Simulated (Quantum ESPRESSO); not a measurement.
# The crystal structure of BaO₂

BaO₂ in the tetragonal space group I4/mmm, with a = 3.752 Å and c = 6.694 Å. Cell and atoms were relaxed with LDA in Quantum ESPRESSO.

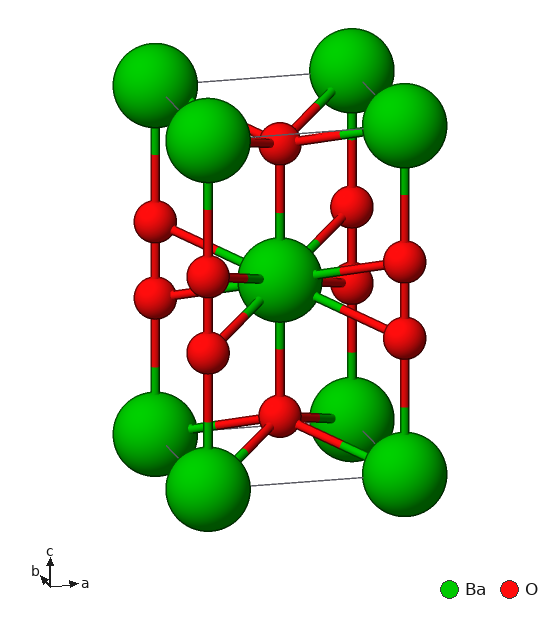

An atom on a face belongs half to this cell, one on an edge a quarter and one at a corner an eighth, since the neighbouring cells share it. That gives:

| element | place | drawn | share of each | atoms |
| --- | --- | --- | --- | --- |
| Ba | at a corner | 8 | 1/8 | 1 |
| Ba | inside | 1 | 1 | 1 |
| O | on an edge | 8 | 1/4 | 2 |
| O | inside | 2 | 1 | 2 |

So the cell holds 2 Ba and 4 O, which is two formula units of BaO₂.

Its volume is 94.24 Å³ and the atoms in it weigh 338.65 u, so the density is 338.65 × 1.6605 / 94.24 = 5.97 g/cm³.

Run time: 28 s on 8 MPI ranks of Arm Neoverse V2, shared host (Quantum ESPRESSO's pw.x, cell relaxation, LDA, BaO2, 3 atoms, k-mesh 8×8×8, cutoff 612.3 eV).

[This study's Quantum ESPRESSO runs used version 7.5.]
